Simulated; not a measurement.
**Ni₂Ge: single-point calculation**

The run: single-point calculation of Ni₂Ge (Pnma, 12 atoms in the cell). Method and program: DFT PBE, scalar-relativistic, plane waves, PAW; levels and slopes on a dense k mesh at the converged density, no spin polarisation.

The structure derives from a Materials Project entry.

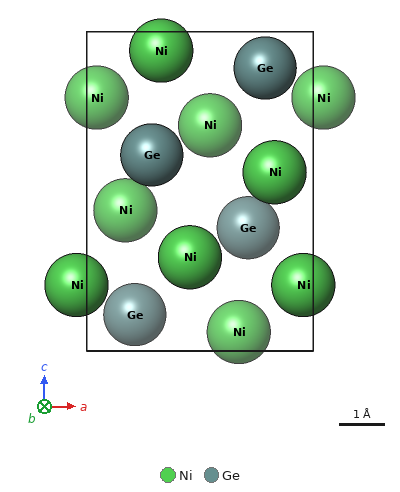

Figure 1. The input geometry (spheres-only view of the cell of the calculation, along the b axis).

Summary:

```csv
quantity,value
outcome,converged
space group (tolerance 0.01 Å),Pnma (62)
electrons treated,200
free energy,−63901.1563 eV
Fermi energy,18.182 eV
pressure,7.28 GPa
largest force (length of the vector),0.070 eV/Å
hardware,"4 threads of Intel Xeon (Sapphire Rapids), 32 GiB of memory available, shared host"
wall time,2.6 min (CPU time 10 min)
peak memory,4.4 GiB
```

Remarks:

The run has no spin polarisation, so a magnetic state may lie lower. The cell is under a pressure of 7.3 GPa at this level, so it is not at its equilibrium volume.

Input file:
```yaml
crystal:
  lattice:
    - [5.09612578, 0.0, 0.0]
    - [0.0, 3.78795382, 0.0]
    - [0.0, 0.0, 7.17851986]
  atoms:
    - { symbol: Ni, position: [0.17095228, 0.75, 0.4404533] }
    - { symbol: Ni, position: [0.82904772, 0.25, 0.5595467] }
    - { symbol: Ni, position: [0.67095228, 0.75, 0.0595467] }
    - { symbol: Ni, position: [0.32904772, 0.25, 0.9404533] }
    - { symbol: Ni, position: [0.544515, 0.75, 0.70656487] }
    - { symbol: Ni, position: [0.455485, 0.25, 0.29343513] }
    - { symbol: Ni, position: [0.044515, 0.75, 0.79343513] }
    - { symbol: Ni, position: [0.955485, 0.25, 0.20656487] }
    - { symbol: Ge, position: [0.212596, 0.75, 0.11400951] }
    - { symbol: Ge, position: [0.787404, 0.25, 0.88599049] }
    - { symbol: Ge, position: [0.712596, 0.75, 0.38599049] }
    - { symbol: Ge, position: [0.287404, 0.25, 0.61400951] }
basis:
  ecutwfc: 420
kpoints:
  mp_grid: { grid: [8, 10, 6] }
hamiltonian:
  xc: pbe
scf:
  occupations: { method: gaussian, width: 0.05 }
output:
  forces: true
  eigenvalues: true
  eigenstates:
    nscf_kmesh: { grid: [16, 22, 12] }
    top_band: c6
    de_dk: true
    localisation: true
  stress: true
checkpoint:
  write: ck
  compress: false
  write_wavefunctions: false
  write_every: 100000
```

Command:
```bash
dft run input.yaml --threads 4 --pin off --max-ram 9216MiB --backend cpu --events-out ev --progress --plain --runs-dir out
```

The program's output:
```
Engine: dft, x86_64-unknown-linux-gnu
Pseudopotentials: kind: paw
Pseudopotential: Ni, paw, valence charge 18, recommended cutoff 420 eV (normal), Ni.paw
Pseudopotential: Ge, paw, valence charge 14, recommended cutoff 420 eV (normal), Ge.paw
Functional definition: PBE
  parameter kappa = 0.804
  parameter beta = 0.06672455060314922
  exchange = pbe_x(kappa = kappa, mu = beta*pi^2/3)
  correlation = pbe_c(beta = beta)
Crystal: 12 atoms, lattice volume = 138.573 Å³
Basis set: ecut = 420 eV, 2719 PW (Γ), exchange–correlation on 72×54×96 points (8 copies of the dense FFT grid, shifted against one another)
Bands: 120, of which v1, the nominal top of the filled ones, is band 100 counted from 1 (99 counted from 0)
Symmetry: 8 space group operations
Space group: Pnma (ITA 62), of the structure as read, at distance tolerance 5.2e-5 Å
k-points: 120 of 480
Non-local potential: Ni, projectors of the file, l = 0: 3, l = 1: 2, l = 2: 3, l = 3: 1
Non-local potential: Ge, projectors of the file, l = 0: 2, l = 1: 2, l = 2: 3, l = 3: 1
PAW form: soft (Blöchl's): semilocal exchange-correlation on the pseudo side does not see the compensation charge
PAW one-centre angular grid: Ni, 590 points (default); XC on 64 Gauss nodes
PAW one-centre angular grid: Ge, 590 points (default); XC on 64 Gauss nodes
Initial density: superposition of atomic densities (neutral atoms: chi_scale 0, normalization atom), corrected by the library's trained network
Initial wavefunctions: pseudopotential atomic-orbital guess
Functional: x = pbe(κ = 0.804, μ = 0.2195149727645171), c = pbe(β = 0.06672455060314922)
SCF iter   1: F=—  HF=-63901.158654 eV  |F-HF|=—  |Δ(HF+E_count)|=         —  Δρ=7.67e-3  dr2=4.77e-2  ethr=1.77e-3  ⟨swp⟩=5.0  Hψ=43274  notcnv=0  defer=1003
preconditioner: auto → Kerker (q_TF=auto, 2.900 Å⁻¹)  [metal: Δε(μ)=0.003 eV  Ē_g=14.494 eV  σ=0.050 eV  W_gap=0.04  n_scr=52 (ndim 8)  ℏωp=36.8 eV  f_vac=0.000  D(μ)=6.22/eV (n_scr^D=52)]
SCF iter   2: F=—  HF=-63901.156649 eV  |F-HF|=—  |Δ(HF+E_count)|=   2.00e-3  Δρ=3.22e-3  dr2=8.37e-3  ethr=2.38e-5  ⟨swp⟩=2.1  Hψ=26371  notcnv=0  defer=1044
SCF iter   3: F=—  HF=-63901.156513 eV  |F-HF|=—  |Δ(HF+E_count)|=   1.36e-4  Δρ=7.64e-4  dr2=6.15e-4  ethr=4.18e-6  ⟨swp⟩=1.5  Hψ=14894  notcnv=0  defer=1044
SCF iter   4: F=—  HF=-63901.156483 eV  |F-HF|=—  |Δ(HF+E_count)|=   2.93e-5  Δρ=2.08e-4  dr2=5.81e-5  ethr=3.07e-7  ⟨swp⟩=2.0  Hψ=17523  notcnv=0  defer=1044
SCF iter   5: F=—  HF=-63901.156320 eV  |F-HF|=—  |Δ(HF+E_count)|=   1.64e-4  Δρ=1.12e-4  dr2=1.22e-5  ethr=2.90e-8  ⟨swp⟩=2.0  Hψ=20347  notcnv=0  defer=1044
SCF iter   6: F=—  HF=-63901.156310 eV  |F-HF|=—  |Δ(HF+E_count)|=   9.46e-6  Δρ=3.32e-5  dr2=1.34e-6  ethr=6.10e-9  ⟨swp⟩=2.0  Hψ=21414  notcnv=0  defer=1044
SCF iter   7: F=—  HF=-63901.156310 eV  |F-HF|=—  |Δ(HF+E_count)|=   1.41e-7  Δρ=1.43e-5  dr2=3.05e-7  ethr=6.72e-10  ⟨swp⟩=2.0  Hψ=18557  notcnv=0  defer=1044
SCF iter   8: F=—  HF=-63901.156310 eV  |F-HF|=—  |Δ(HF+E_count)|=   6.02e-8  Δρ=6.14e-6  dr2=4.69e-8  ethr=1.52e-10  ⟨swp⟩=2.0  Hψ=22007  notcnv=0  defer=1044
SCF iter   9: F=—  HF=-63901.156310 eV  |F-HF|=—  |Δ(HF+E_count)|=   3.20e-8  Δρ=1.32e-6  dr2=2.37e-9  ethr=2.34e-11  ⟨swp⟩=2.0  Hψ=22501  notcnv=0  defer=1044
SCF iter  10: F=—  HF=-63901.156310 eV  |F-HF|=—  |Δ(HF+E_count)|=  3.20e-10  Δρ=8.22e-7  dr2=8.35e-10  ethr=1.18e-12  ⟨swp⟩=2.4  Hψ=23330  notcnv=0  defer=1044
SCF iter  11: F=—  HF=-63901.156310 eV  |F-HF|=—  |Δ(HF+E_count)|=  8.73e-11  Δρ=2.21e-7  dr2=5.52e-11  ethr=1.00e-12  ⟨swp⟩=1.4  Hψ=13335  notcnv=0  defer=1044
SCF iter  12: F=-63901.156310 eV  HF=-63901.156310 eV  |F-HF|=3.64e-11  |Δ(HF+E_count)|=  1.46e-11  Δρ=7.18e-8  dr2=5.76e-12  ethr=1.00e-12  ⟨swp⟩=10.1  Hψ=80090  notcnv=0
SCF 1 converged in 12 iterations: F = -63901.156310 eV  dr2 = 5.76e-12
  greatest PAW one-centre occupation: 1.001 electrons in one spin orbital (limit 2), on the Ni atom at site 7 (counted from 0), in its partial waves of l = 1
```

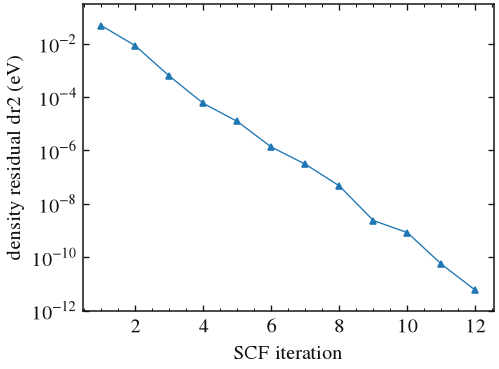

Figure 2. Convergence of the self-consistent field: density residual dr2 against the SCF iteration. The residual falls at every step.

```
NSCF: frozen V_eff on 756 k-points
SCF converged after 12 iterations
Free energy (F): -63901.156310 eV
Harris-Foulkes:  -63901.156310 eV  (|F-HF|=3.64e-11)
Internal energy: -63901.148506 eV  (E = F + TS)
E sigma→0 (E₀):  -63901.152408 eV
Entropy (-TS):   -0.007804 eV (-0.650 meV/atom)
Fermi energy:    18.181674 eV
--- Per-component energies (eV) ---
  E_band       = -2387.328038
  E_kinetic    = 2739.000626
  E_local      = -35697.958158  (includes V_loc(G=0)·N_el)
  E_nonlocal   = 6799.838035
  E_hartree    = 15221.902772
  E_xc         = -988.704169
  E_vxc        = -1144.757949  (∫ρ·V_xc dr)
  E_paw        = -21157.721471  (= ΣΔE_a)
  E_vpaw       = -5527.262030  (= ΣTr[D̂ρ^β])
  E_aug_tail   = 0.005639  (compensation charges beyond the density's cutoff)
  E_ewald      = -30817.511780
  E_smearing   = -0.007804  (= −TS)
  E_closure    = -0.000000  (closes the sum)
  Σ components = -63901.156310   (vs F -63901.156310, Δ=0.00e0)
--- Forces (eV/Å), atoms counted from 1 ---
  atom   1  Ni     0.00734264     0.00000000    -0.02977733
  atom   2  Ni    -0.00734264     0.00000000     0.02977733
  atom   3  Ni     0.00734264     0.00000000     0.02977733
  atom   4  Ni    -0.00734264     0.00000000    -0.02977733
  atom   5  Ni     0.00063522    -0.00000000     0.07011370
  atom   6  Ni    -0.00063522     0.00000000    -0.07011370
  atom   7  Ni     0.00063522     0.00000000    -0.07011370
  atom   8  Ni    -0.00063522     0.00000000     0.07011370
  atom   9  Ge    -0.06622001    -0.00000000     0.01204695
  atom  10  Ge     0.06622001     0.00000000    -0.01204695
  atom  11  Ge    -0.06622001     0.00000000    -0.01204695
  atom  12  Ge     0.06622001     0.00000000     0.01204695
  max |Σ_I F_I| component: 2.78e-17 eV/Å
--- Stress (GPa, compression-positive) ---
        6.713090       0.000000       0.000000
        0.000000       7.589503       0.000000
        0.000000       0.000000       7.532863
  P = ⅓ Tr σ = 7.2785 GPa (72.785 kbar)
--- Band table (eV; the first three rows and the last of 120) ---
  k-point 0: bands = ["-85.2159", "-85.2155", "-85.2121", "-85.2121", "-85.0779", "-85.0776", "-85.0724", "-85.0724", "-45.6985", "-45.6966", "-45.6950", "-45.6916", "-45.6594", "-45.6520", "-45.6376", "-45.6320", "-45.5878", "-45.5849", "-45.5648", "-45.5631", "-45.5574", "-45.5573", "-45.5566", "-45.5563", "-45.5082", "-45.5050", "-45.4753", "-45.4748", "-45.4477", "-45.4421", "-45.4150", "-45.4142", "-6.6743", "-6.6711", "-6.6676", "-6.6671", "-6.6613", "-6.6590", "-6.6553", "-6.6485", "-6.6446", "-6.6397", "-6.6374", "-6.6297", "-6.6219", "-6.6207", "-6.6142", "-6.6132", "-6.6122", "-6.6116", "-6.6084", "-6.6023", "5.1073", "7.5164", "7.5788", "9.1963", "11.6497", "12.0321", "13.0398", "13.2897", "13.5294", "13.6261", "13.9817", "14.2181", "14.2318", "14.2999", "14.4563", "14.6928", "15.0158", "15.1004", "15.1092", "15.1514", "15.2384", "15.3007", "15.6553", "15.8414", "15.8500", "15.8818", "16.0176", "16.0889", "16.1843", "16.1977", "16.4035", "16.4254", "16.4527", "16.4653", "16.4957", "16.6191", "16.6476", "16.7471", "16.7481", "16.9069", "16.9448", "17.0441", "17.0929", "17.1431", "17.3187", "17.3368", "17.5699", "17.9710", "18.5472", "19.0371", "20.0257", "20.4390", "20.7439", "21.0860", "21.6210", "21.7003", "22.4711", "22.6338", "22.6614", "23.3648", "24.4319", "24.9147", "25.1965", "25.7401", "26.6855", "26.6934", "27.0722", "27.2093"]
  k-point 1: bands = ["-85.2159", "-85.2156", "-85.2121", "-85.2121", "-85.0779", "-85.0776", "-85.0724", "-85.0724", "-45.6985", "-45.6970", "-45.6945", "-45.6917", "-45.6590", "-45.6527", "-45.6370", "-45.6323", "-45.5876", "-45.5851", "-45.5647", "-45.5632", "-45.5575", "-45.5571", "-45.5567", "-45.5562", "-45.5080", "-45.5052", "-45.4753", "-45.4749", "-45.4473", "-45.4425", "-45.4150", "-45.4142", "-6.6739", "-6.6709", "-6.6681", "-6.6674", "-6.6611", "-6.6591", "-6.6550", "-6.6492", "-6.6442", "-6.6400", "-6.6366", "-6.6301", "-6.6219", "-6.6210", "-6.6136", "-6.6132", "-6.6126", "-6.6107", "-6.6087", "-6.6029", "5.1842", "6.8861", "8.1939", "9.1959", "11.6751", "12.1239", "12.7974", "13.2524", "13.4747", "13.6579", "14.0495", "14.2228", "14.2538", "14.3477", "14.4273", "14.7378", "14.9610", "14.9993", "15.0794", "15.1992", "15.2462", "15.4078", "15.6060", "15.7221", "15.7895", "15.9215", "16.0914", "16.1341", "16.1405", "16.1574", "16.3993", "16.4662", "16.4805", "16.5460", "16.5525", "16.6210", "16.6976", "16.7253", "16.7579", "16.9335", "16.9359", "17.0516", "17.0884", "17.1527", "17.3265", "17.4775", "17.5009", "17.9415", "18.6961", "18.8407", "19.3475", "20.0251", "21.1903", "21.5184", "21.7530", "21.8124", "22.3923", "22.6463", "23.0613", "23.1248", "24.4178", "24.9316", "25.3025", "25.7674", "26.4028", "26.4651", "26.6412", "27.8180"]
  k-point 2: bands = ["-85.2158", "-85.2156", "-85.2121", "-85.2121", "-85.0778", "-85.0777", "-85.0724", "-85.0724", "-45.6983", "-45.6975", "-45.6937", "-45.6922", "-45.6579", "-45.6543", "-45.6357", "-45.6331", "-45.5871", "-45.5857", "-45.5643", "-45.5635", "-45.5575", "-45.5570", "-45.5568", "-45.5563", "-45.5074", "-45.5058", "-45.4752", "-45.4750", "-45.4463", "-45.4435", "-45.4148", "-45.4144", "-6.6728", "-6.6704", "-6.6694", "-6.6682", "-6.6606", "-6.6594", "-6.6540", "-6.6508", "-6.6431", "-6.6407", "-6.6348", "-6.6312", "-6.6219", "-6.6215", "-6.6131", "-6.6128", "-6.6123", "-6.6096", "-6.6090", "-6.6045", "5.4123", "6.2839", "8.7202", "9.1693", "11.7780", "12.3816", "12.3838", "13.0607", "13.4677", "13.7502", "13.9045", "14.0617", "14.3588", "14.5085", "14.5147", "14.7293", "14.8454", "14.9762", "15.0201", "15.1271", "15.3326", "15.5101", "15.5951", "15.6459", "15.7643", "15.8721", "16.1152", "16.1471", "16.1917", "16.2208", "16.3799", "16.4450", "16.4781", "16.6002", "16.6526", "16.6676", "16.6796", "16.8028", "16.8124", "16.9418", "16.9746", "17.0277", "17.1228", "17.2911", "17.3266", "17.3387", "17.8608", "17.8762", "18.1164", "19.0383", "19.1976", "19.3707", "20.9760", "21.1900", "22.3195", "22.3505", "22.6263", "22.6655", "22.9099", "24.1144", "24.2697", "25.1058", "25.6418", "25.8202", "25.9141", "25.9960", "26.5033", "26.8799"]
  k-point 119: bands = ["-85.2138", "-85.2138", "-85.2138", "-85.2138", "-85.0751", "-85.0751", "-85.0751", "-85.0751", "-45.6957", "-45.6957", "-45.6957", "-45.6957", "-45.6465", "-45.6465", "-45.6465", "-45.6465", "-45.5852", "-45.5852", "-45.5852", "-45.5852", "-45.5464", "-45.5464", "-45.5464", "-45.5464", "-45.4883", "-45.4883", "-45.4883", "-45.4883", "-45.4321", "-45.4321", "-45.4321", "-45.4321", "-6.6679", "-6.6679", "-6.6679", "-6.6679", "-6.6513", "-6.6513", "-6.6513", "-6.6513", "-6.6405", "-6.6405", "-6.6405", "-6.6405", "-6.6206", "-6.6206", "-6.6206", "-6.6206", "-6.6017", "-6.6017", "-6.6017", "-6.6017", "8.2598", "8.2598", "8.2598", "8.2598", "11.1894", "11.1894", "11.1894", "11.1894", "13.9696", "13.9696", "13.9696", "13.9696", "14.4068", "14.4068", "14.4068", "14.4068", "15.0319", "15.0319", "15.0319", "15.0319", "15.4109", "15.4109", "15.4109", "15.4109", "15.7952", "15.7952", "15.7952", "15.7952", "16.1790", "16.1790", "16.1790", "16.1790", "16.4395", "16.4395", "16.4395", "16.4395", "16.6091", "16.6091", "16.6091", "16.6091", "16.8701", "16.8701", "16.8701", "16.8701", "17.5178", "17.5178", "17.5178", "17.5178", "18.6568", "18.6568", "18.6568", "18.6568", "20.5091", "20.5091", "20.5091", "20.5091", "23.6244", "23.6244", "23.6244", "23.6244", "25.2712", "25.2712", "25.2712", "25.2712", "28.9531", "28.9531", "28.9531", "28.9531"]
--- Fermi surface from the table of eigenstates, both spin states counted (twice the sheets' area in a run without spin) ---
  How far the three rows differ hints at the mesh's error and does not bound it.
  reading                E - E_F (eV)   area (Å⁻²)  resistivity times mean free path along x, y, z (Ω·m²), under one mean free path over the surface
  by tetrahedra                0.0009       25.722  1.0854e-15  1.1427e-15  1.3742e-15
  by the states' slopes       -0.0093       25.829  1.1054e-15  1.1301e-15  1.3420e-15
  on every second point        0.0123       24.718  1.1567e-15  1.1379e-15  1.4657e-15
```
